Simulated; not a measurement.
# F on the S site in MgIn₂S₄: how the atoms around it move

F on the S site in MgIn₂S₄, a crystal with space group Fd3̄m: neutral, in a supercell of 56 atoms whose total spin moment was set to 1 μB. The atoms were relaxed with PBEsol.

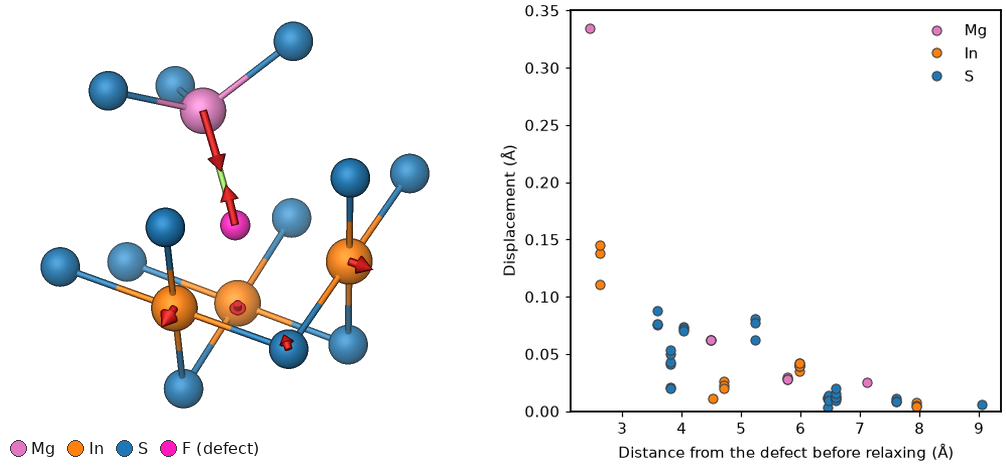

Left: the surroundings of the defect before relaxing, with arrows 4 times as long as the displacements. Right: how far each other atom moves.

The nearest neighbours of the F atom are one Mg and three In. Some of them move toward it and others away: Mg from 2.46 Å to 1.91 Å; In from 2.62 Å to 2.85–2.89 Å. F itself leaves the site's centre by 0.21 Å. The largest displacement of another atom is 0.33 Å; beyond 5.4 Å, half the shortest distance between a defect and its periodic image, no atom moves by more than 0.05 Å.

Run time: 3.8 min on 4 threads of Arm Neoverse V2, shared host (relaxation of atoms, PBEsol, spin-polarised, Mg8In16S31F, 56 atoms, k-mesh 1×1×1, cutoff 420 eV).
